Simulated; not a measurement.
# How LiH expands on heating

LiH (space group Fm3̄m, No. 225); a = 4.005 Å. Computed with r²SCAN phonons in the quasi-harmonic approximation.

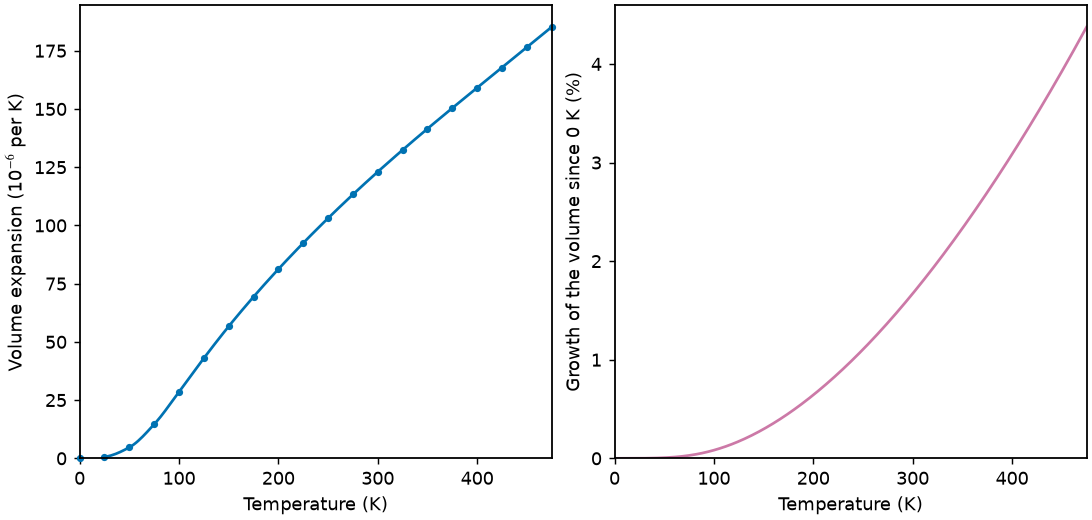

At 300 K the volume grows by 123.0 × 10⁻⁶ per kelvin, which is 41.0 × 10⁻⁶ for a length. From 0 to 475 K the volume grows by 4.38 % in all. These are quasi-harmonic values: phonons at several volumes, no other anharmonic effects.

Wall times in the study that this comes from, which may hold more runs than are used here (unnamed code, r2SCAN, LiH, 2 atoms), all on 4 threads of Intel Xeon at 2.70GHz, shared host:

| run | k-mesh | cutoff | q-mesh | wall time |
| --- | --- | --- | --- | --- |
| SCF | 8×8×8 | 500 eV | – | 0.58 s |
| cell relaxation | 10×10×10 | 500 eV | – | 2.2 s |
| cell relaxation | 12×12×12 | 500 eV | – | 1.8 s |
| DFPT phonons and thermal expansion | 12×12×12 | 580 eV | 4×4×4 | 22 min |
